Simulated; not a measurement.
# Thermal expansion of Ge

Germanium (Ge), cubic, space group Fd3̄m (No. 227), with a = 5.621 Å. Computed with LDA phonons from the program in the quasi-harmonic approximation.

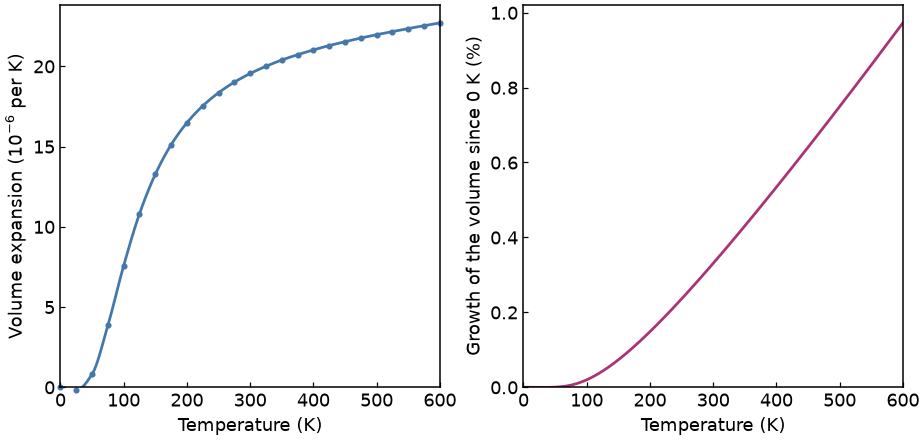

At 300 K the volume grows by 19.6 × 10⁻⁶ per kelvin, which is 6.5 × 10⁻⁶ for a length. From 0 to 600 K the volume grows by 0.97 % in all. The quasi-harmonic approximation behind this lets the phonons depend on the volume and on nothing else, which fails near melting.

Run time: 3 min on 8 threads of Arm Neoverse V2, shared host (DFPT phonons, LDA, Ge, 2 atoms, k-mesh 16×16×16, cutoff 420 eV, q-mesh 4×4×4).
